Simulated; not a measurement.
# Heat capacity of MgTe from its phonons

MgTe (space group Fm3̄m, No. 225); a = 5.846 Å. The phonons behind the curve were computed with LDA by linear response on a 4 × 4 × 4 mesh of wavevectors (a plane-wave cutoff of 420 eV and 12 × 12 × 12 k-points), at the computed lattice constants.

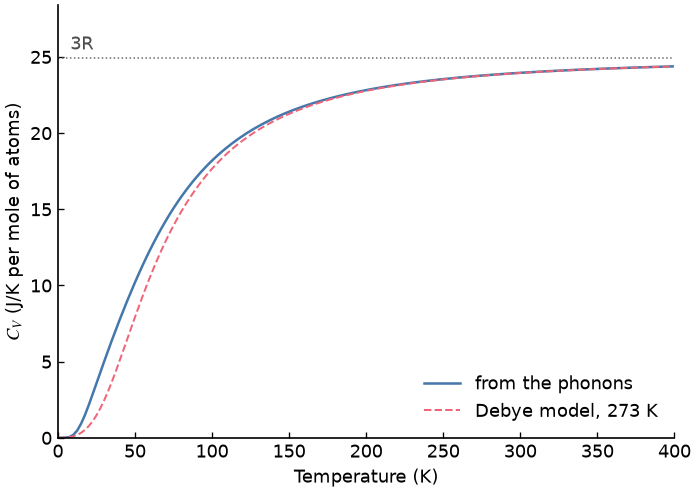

At 300 K the heat capacity is 23.9 J/K per mole of atoms, 96 % of the classical 3R = 24.9. It passes half of the classical value at 60 K. The highest phonon frequency is 285 cm⁻¹, which corresponds to 410 K: far below that temperature the stiffest modes are hardly excited. The dashed line is a Debye model with 273 K, taken from the second moment of the spectrum. It departs most near 38 K, where it is 2.7 J/K lower than the sum over the computed modes. The calculation is harmonic and at constant volume, so a measured heat capacity at constant pressure lies somewhat higher at high temperature.

MgTe normally takes another structure (P6₃mc).

Measured cost: 3.9 min on 4 threads of Arm Neoverse V2, shared host (DFPT phonons, LDA, MgTe, 2 atoms, k-mesh 12×12×12, cutoff 420 eV, q-mesh 4×4×4).
